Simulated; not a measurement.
**Geometry relaxation, with input and output: Si2NH9 (part 1 of 2)**

Si2NH9, SMILES N.[SiH3][SiH3], computed with RKS PBE0-D4/def2-TZVP.

Figures and captions count atoms from 1; the log counts them from 0 in places.

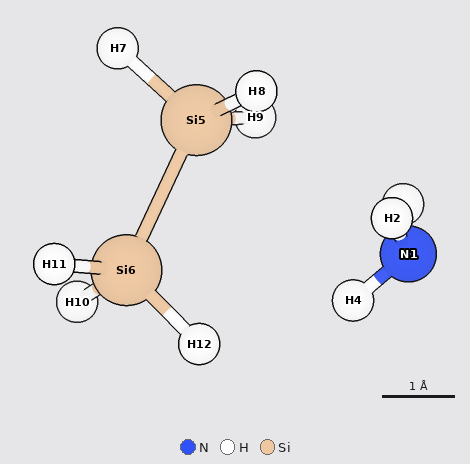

Fig. 1: The structure as given in the input (ball-and-stick view, seen at a tilt; atoms are numbered from 1 in the order of the input).

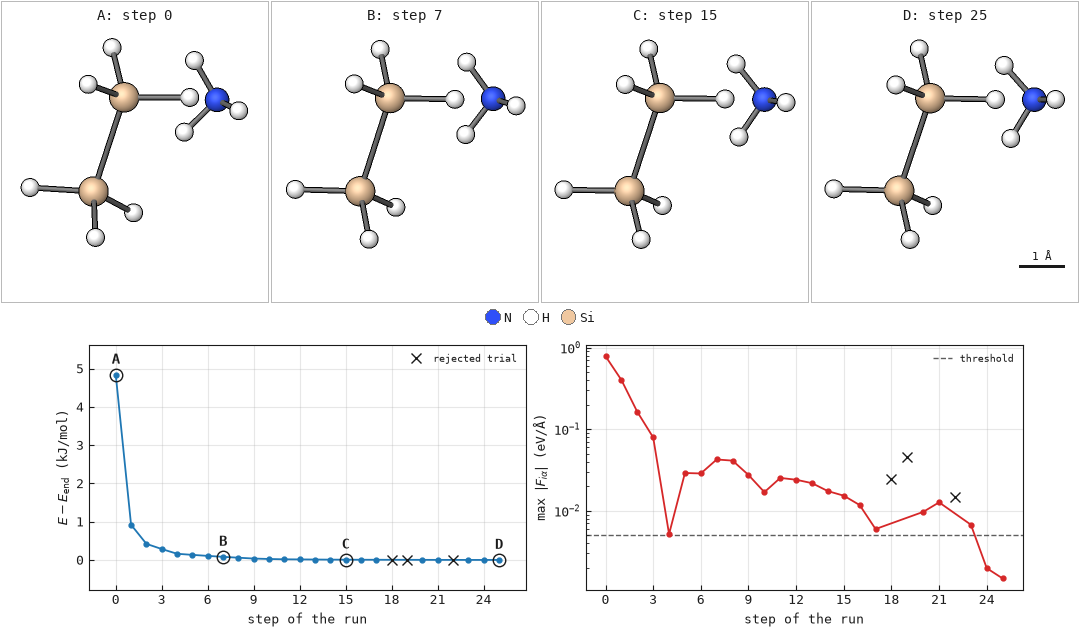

Fig. 2: Frames of the relaxation (ball-and-stick view, seen at a tilt) above the curves, on which the letters mark them (the first geometry is step 0 here and step 1 in the log).

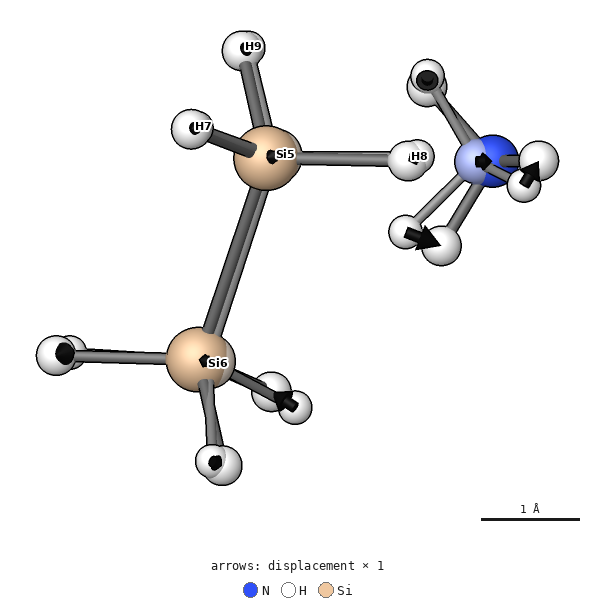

Fig. 3: Start (faint) and end (solid) with the displacements as black arrows, at true length (ball-and-stick view, seen at a tilt). The two geometries are laid on each other by the best rigid fit. After 25 geometry steps the energy has fallen by 4.84 kJ/mol. Largest force component: 0.79 eV/Å at the start, 0.0015 eV/Å at the end. The line search rejected the trial steps at points 18, 19, 22 (counted from 0) and went back. The largest move after the best rigid fit is that of H4, 0.39 Å. Largest moves by element: H 0.39 Å, N 0.17 Å, Si 0.12 Å. Among the contacts that change: Si5–H7 1.508 → 1.488 Å, Si5–H8 1.505 → 1.487 Å, N1–H2 1.029 → 1.012 Å, Si5–Si6 2.354 → 2.339 Å. (Atoms are counted from 1 in the order of the input.)

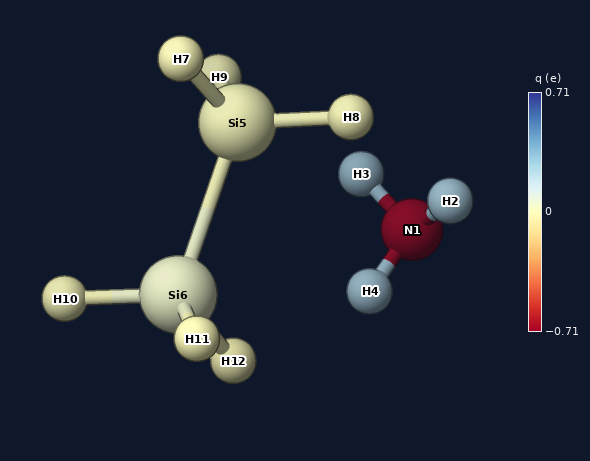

Fig. 4: Mulliken charges, as the colour of each atom (ball-and-stick view, seen at a tilt; atoms are numbered from 1 in the order of the input; Mulliken charges depend strongly on the basis). By element: N −0.67, H −0.03 to +0.23 and Si 0.00 to +0.04 e.

The input and output of the run follow.

**Input file**
```yaml
crystal:
  periodic: [false, false, false]
  atoms:
    - {symbol: N, position_ang: [0.038326, -0.229022, -2.480615]}
    - {symbol: H, position_ang: [0.860514, -0.696289, -2.075901]}
    - {symbol: H, position_ang: [0.194822, 0.775673, -2.330542]}
    - {symbol: H, position_ang: [-0.749962, -0.482030, -1.870162]}
    - {symbol: Si, position_ang: [0.837991, 0.801608, 0.800527]}
    - {symbol: Si, position_ang: [-0.928155, -0.651604, 1.355602]}
    - {symbol: H, position_ang: [1.341205, 1.428959, 2.075840]}
    - {symbol: H, position_ang: [1.982588, 0.060255, 0.164900]}
    - {symbol: H, position_ang: [0.384041, 1.911106, -0.107804]}
    - {symbol: H, position_ang: [-2.115267, 0.143920, 1.830144]}
    - {symbol: H, position_ang: [-0.492199, -1.576195, 2.461179]}
    - {symbol: H, position_ang: [-1.354004, -1.486181, 0.176731]}
basis:
  gaussian: {orbitals: def2-TZVP}
hamiltonian: {xc: pbe0, dispersion: d4}
relax: {f_tol: 0.005, max_steps: 200}
```

Command:
```bash
dft run in.yaml --threads 4 --pin off --events-out ev --progress --plain --max-ram 9574MiB
```

**The program's output**
```
Functional definition: PBE0
  name "PBE0"
  cite "Adamo & Barone, J. Chem. Phys. 110, 6158 (1999) doi:10.1063/1.478522"
  cite "Perdew, Burke & Ernzerhof, Phys. Rev. Lett. 77, 3865 (1996) doi:10.1103/PhysRevLett.77.3865"
  parent pbe
  parameter a = 0.25
  parameter kappa = 0.804
  parameter beta = 0.06672455060314922
  exchange = (1 - a)*pbe_x(kappa = kappa, mu = beta*pi^2/3) + a*exact_x
  correlation = pbe_c(beta = beta)
1087 factors; their error is unknown
mean field evaluation 1: about -17378.5532 eV, gradient 5.3e1 eV
mean field evaluation 2: about -17372.5133 eV, gradient 7.2e1 eV
mean field evaluation 4: about -17383.9317 eV, gradient 1.6e0 eV
mean field evaluation 8: about -17383.9395 eV, gradient 4.9e-2 eV
mean field evaluation 16: about -17384.0038 eV, gradient 1.3e-5 eV
mean field -17384.00382204 eV, -638.8503571590 hartree, gradient 1.3e-5 eV, S^2 0.000000; 0 other end points of the search recorded, 0 dependent functions left out
the calculation of the forces begins
reference -17384.00385783 eV, -638.8503584742 hartree; 22, 22 occupied and 137, 137 virtual orbitals, 1087 factors
relax step   1: F+E_penalty+E_count = -17384.17572024 eV  Δ(F+E_penalty+E_count) = +0.000e0 eV  max|allowed force component| = 7.855e-1 eV/Å  Δτ_max = 0.0000 Å  (26 SCF iters, accepted)
these checks for a lower state are left out or cut short: starts, cluster_reference, orbital_swaps, neighbouring_geometries, increment
1087 factors; their error is unknown
mean field -17384.05238192 eV, -638.8521417015 hartree, gradient 8.7e-6 eV, S^2 0.000000; 0 other end points of the search recorded, 0 dependent functions left out
[... from here on the field's lines of each further geometry are left out, up to the last ...]
relax step   2: F+E_penalty+E_count = -17384.21633966 eV  Δ(F+E_penalty+E_count) = -4.062e-2 eV  max|allowed force component| = 4.014e-1 eV/Å  Δτ_max = 0.1922 Å  (28 SCF iters, accepted)
relax step   3: F+E_penalty+E_count = -17384.22150894 eV  Δ(F+E_penalty+E_count) = -5.169e-3 eV  max|allowed force component| = 1.633e-1 eV/Å  Δτ_max = 0.0366 Å  (29 SCF iters, accepted)
relax step   4: F+E_penalty+E_count = -17384.22290957 eV  Δ(F+E_penalty+E_count) = -1.401e-3 eV  max|allowed force component| = 7.934e-2 eV/Å  Δτ_max = 0.0175 Å  (29 SCF iters, accepted)
relax step   5: F+E_penalty+E_count = -17384.22419518 eV  Δ(F+E_penalty+E_count) = -1.286e-3 eV  max|allowed force component| = 5.185e-3 eV/Å  Δτ_max = 0.0461 Å  (28 SCF iters, accepted)
relax step   6: F+E_penalty+E_count = -17384.22449265 eV  Δ(F+E_penalty+E_count) = -2.975e-4 eV  max|allowed force component| = 2.907e-2 eV/Å  Δτ_max = 0.0351 Å  (28 SCF iters, accepted)
relax step   7: F+E_penalty+E_count = -17384.22476762 eV  Δ(F+E_penalty+E_count) = -2.750e-4 eV  max|allowed force component| = 2.869e-2 eV/Å  Δτ_max = 0.0389 Å  (28 SCF iters, accepted)
relax step   8: F+E_penalty+E_count = -17384.22502629 eV  Δ(F+E_penalty+E_count) = -2.587e-4 eV  max|allowed force component| = 4.257e-2 eV/Å  Δτ_max = 0.0594 Å  (28 SCF iters, accepted)
relax step   9: F+E_penalty+E_count = -17384.22526235 eV  Δ(F+E_penalty+E_count) = -2.361e-4 eV  max|allowed force component| = 4.121e-2 eV/Å  Δτ_max = 0.0197 Å  (29 SCF iters, accepted)
relax step  10: F+E_penalty+E_count = -17384.22549005 eV  Δ(F+E_penalty+E_count) = -2.277e-4 eV  max|allowed force component| = 2.748e-2 eV/Å  Δτ_max = 0.0146 Å  (29 SCF iters, accepted)
relax step  11: F+E_penalty+E_count = -17384.22560708 eV  Δ(F+E_penalty+E_count) = -1.170e-4 eV  max|allowed force component| = 1.693e-2 eV/Å  Δτ_max = 0.0255 Å  (28 SCF iters, accepted)
relax step  12: F+E_penalty+E_count = -17384.22569638 eV  Δ(F+E_penalty+E_count) = -8.930e-5 eV  max|allowed force component| = 2.529e-2 eV/Å  Δτ_max = 0.0133 Å  (29 SCF iters, accepted)
relax step  13: F+E_penalty+E_count = -17384.22572544 eV  Δ(F+E_penalty+E_count) = -2.906e-5 eV  max|allowed force component| = 2.404e-2 eV/Å  Δτ_max = 0.0070 Å  (29 SCF iters, accepted)
relax step  14: F+E_penalty+E_count = -17384.22575455 eV  Δ(F+E_penalty+E_count) = -2.910e-5 eV  max|allowed force component| = 2.182e-2 eV/Å  Δτ_max = 0.0108 Å  (29 SCF iters, accepted)
relax step  15: F+E_penalty+E_count = -17384.22578702 eV  Δ(F+E_penalty+E_count) = -3.247e-5 eV  max|allowed force component| = 1.743e-2 eV/Å  Δτ_max = 0.0176 Å  (28 SCF iters, accepted)
relax step  16: F+E_penalty+E_count = -17384.22579983 eV  Δ(F+E_penalty+E_count) = -1.282e-5 eV  max|allowed force component| = 1.531e-2 eV/Å  Δτ_max = 0.0085 Å  (29 SCF iters, accepted)
relax step  17: F+E_penalty+E_count = -17384.22581489 eV  Δ(F+E_penalty+E_count) = -1.506e-5 eV  max|allowed force component| = 1.176e-2 eV/Å  Δτ_max = 0.0095 Å  (29 SCF iters, accepted)
relax step  18: F+E_penalty+E_count = -17384.22582216 eV  Δ(F+E_penalty+E_count) = -7.278e-6 eV  max|allowed force component| = 5.975e-3 eV/Å  Δτ_max = 0.0134 Å  (29 SCF iters, accepted)
relax step  19: F+E_penalty+E_count = -17384.22582202 eV  Δ(F+E_penalty+E_count) = +1.438e-7 eV  max|allowed force component| = 2.487e-2 eV/Å  Δτ_max = 0.0354 Å  (28 SCF iters, rejected (line search))
relax step  20: F+E_penalty+E_count = -17384.22578432 eV  Δ(F+E_penalty+E_count) = +3.785e-5 eV  max|allowed force component| = 4.518e-2 eV/Å  Δτ_max = 0.0173 Å  (28 SCF iters, rejected (line search))
relax step  21: F+E_penalty+E_count = -17384.22584306 eV  Δ(F+E_penalty+E_count) = -2.089e-5 eV  max|allowed force component| = 9.701e-3 eV/Å  Δτ_max = 0.0086 Å  (29 SCF iters, accepted)
relax step  22: F+E_penalty+E_count = -17384.22585163 eV  Δ(F+E_penalty+E_count) = -8.576e-6 eV  max|allowed force component| = 1.269e-2 eV/Å  Δτ_max = 0.0203 Å  (28 SCF iters, accepted)
relax step  23: F+E_penalty+E_count = -17384.22583447 eV  Δ(F+E_penalty+E_count) = +1.717e-5 eV  max|allowed force component| = 1.458e-2 eV/Å  Δτ_max = 0.0128 Å  (29 SCF iters, rejected (line search))
relax step  24: F+E_penalty+E_count = -17384.22586236 eV  Δ(F+E_penalty+E_count) = -1.073e-5 eV  max|allowed force component| = 6.758e-3 eV/Å  Δτ_max = 0.0064 Å  (30 SCF iters, accepted)
relax step  25: F+E_penalty+E_count = -17384.22586625 eV  Δ(F+E_penalty+E_count) = -3.885e-6 eV  max|allowed force component| = 1.979e-3 eV/Å  Δτ_max = 0.0096 Å  (29 SCF iters, accepted)
the calculation of the forces begins
reference -17384.06267601 eV, -638.8525200024 hartree; 22, 22 occupied and 137, 137 virtual orbitals, 1087 factors
relax step  26: F+E_penalty+E_count = -17384.22586781 eV  Δ(F+E_penalty+E_count) = -1.566e-6 eV  max|allowed force component| = 1.481e-3 eV/Å  Δτ_max = 0.0062 Å  (29 SCF iters, accepted)
1087 factors; their error is unknown
mean field -17384.06264030 eV, -638.8525186900 hartree, gradient 3.2e-5 eV, S^2 0.000000; 1 other end points of the search recorded, 0 dependent functions left out
the calculation of the forces begins
reference -17384.06267601 eV, -638.8525200024 hartree; 22, 22 occupied and 137, 137 virtual orbitals, 1087 factors
Total energy: -17384.22590353 eV, -638.8585185030 hartree
Atom 0 at     0.092545    -0.299985    -2.624317 Å, force    -0.000925    -0.001317    -0.000242 eV/Å
Atom 1 at     1.012490    -0.552631    -2.285668 Å, force    -0.000919     0.001179     0.000191 eV/Å
Atom 2 at    -0.025981     0.692300    -2.462643 Å, force     0.000559    -0.001051     0.000663 eV/Å
Atom 3 at    -0.585729    -0.784137    -2.049543 Å, force     0.001210     0.001481    -0.000675 eV/Å
Atom 4 at     0.833002     0.824298     0.913104 Å, force    -0.000419     0.000909     0.000278 eV/Å
Atom 5 at    -0.956450    -0.589738     1.432436 Å, force    -0.000510    -0.000683     0.000501 eV/Å
Atom 6 at     1.359241     1.437316     2.162678 Å, force    -0.000017     0.000225    -0.000275 eV/Å
Atom 7 at     1.933135     0.064569     0.261376 Å, force    -0.000021    -0.000402     0.000101 eV/Å
Atom 8 at     0.394874     1.914784     0.001340 Å, force     0.000323    -0.000534     0.000172 eV/Å
Atom 9 at    -2.041886     0.182168     2.094377 Å, force     0.001089    -0.000467    -0.000617 eV/Å
Atom 10 at    -0.505236    -1.667490     2.352756 Å, force    -0.000343     0.000655    -0.000610 eV/Å
Atom 11 at    -1.510105    -1.221254     0.204003 Å, force    -0.000029     0.000004     0.000513 eV/Å
Dipole moment:     0.033012     0.074200     0.328731 e Å
```

**Trajectory as extended XYZ (Å, eV, eV/Å), 18 of the 26 frames kept, from step=1 to step=26**
```
12
Properties=species:S:1:pos:R:3:forces:R:3 step=1 energy=-17384.17572
N     0.0383   -0.2290   -2.4806    0.1297   0.1698   0.7855
H     0.8605   -0.6963   -2.0759   -0.4639   0.2302  -0.2980
H     0.1948    0.7757   -2.3305   -0.1030  -0.5436  -0.1563
H    -0.7500   -0.4820   -1.8702    0.4257   0.1180  -0.4195
Si    0.8380    0.8016    0.8005    0.1528   0.1502   0.1213
Si   -0.9282   -0.6516    1.3556   -0.1309  -0.1027   0.0511
H     1.3412    1.4290    2.0758   -0.0994  -0.1284  -0.2731
H     1.9826    0.0603    0.1649   -0.2443   0.1543   0.1127
H     0.3840    1.9111   -0.1078    0.0938  -0.2415   0.1682
H    -2.1153    0.1439    1.8301    0.2544  -0.1697  -0.0992
H    -0.4922   -1.5762    2.4612   -0.0928   0.1928  -0.2428
H    -1.3540   -1.4862    0.1767    0.0779   0.1704   0.2502
12
Properties=species:S:1:pos:R:3:forces:R:3 step=2 energy=-17384.21634
N     0.0401   -0.2467   -2.6259    0.0202   0.0722   0.4014
H     0.8485   -0.7108   -2.2160   -0.1286   0.0498  -0.1320
H     0.1755    0.7482   -2.4564   -0.0378  -0.1656  -0.0921
H    -0.7592   -0.5240   -2.0575    0.1459   0.0392  -0.1796
Si    0.8427    0.8164    0.9039    0.0550   0.0396  -0.0313
Si   -0.9206   -0.6370    1.4131   -0.0560  -0.0382   0.0605
H     1.3492    1.4421    2.1612   -0.0467  -0.0465  -0.0644
H     1.9683    0.0800    0.2599   -0.0501   0.0337   0.0264
H     0.3919    1.9051   -0.0093    0.0208  -0.0511   0.0286
H    -2.0980    0.1495    1.8816    0.0554  -0.0434  -0.0060
H    -0.4916   -1.5616    2.5015   -0.0364   0.0345  -0.0445
H    -1.3469   -1.4608    0.2439    0.0585   0.0759   0.0330
12
Properties=species:S:1:pos:R:3:forces:R:3 step=4 energy=-17384.22291
N     0.0415   -0.2432   -2.6346    0.0036   0.0072   0.0793
H     0.8593   -0.7086   -2.2595    0.0111  -0.0110  -0.0253
H     0.1581    0.7462   -2.4522   -0.0037   0.0095  -0.0252
H    -0.7505   -0.5540   -2.0847   -0.0106  -0.0085  -0.0271
Si    0.8425    0.8167    0.9136   -0.0078  -0.0091   0.0067
Si   -0.9209   -0.6295    1.4311    0.0105   0.0093  -0.0023
H     1.3452    1.4431    2.1648    0.0092   0.0167   0.0145
H     1.9615    0.0770    0.2731    0.0150  -0.0117  -0.0063
H     0.3920    1.8949   -0.0046   -0.0067   0.0137  -0.0156
H    -2.0951    0.1492    1.9038   -0.0174   0.0095   0.0089
H    -0.5055   -1.5671    2.5067    0.0047  -0.0206   0.0084
H    -1.3283   -1.4246    0.2424   -0.0079  -0.0049  -0.0160
```

Timing: the PBE0-D4/def2-TZVP relaxation behind this (12 atoms in its input) took 56 s (wall time) on 4 threads of Arm Neoverse V1. The host was shared, and the program was a development build.
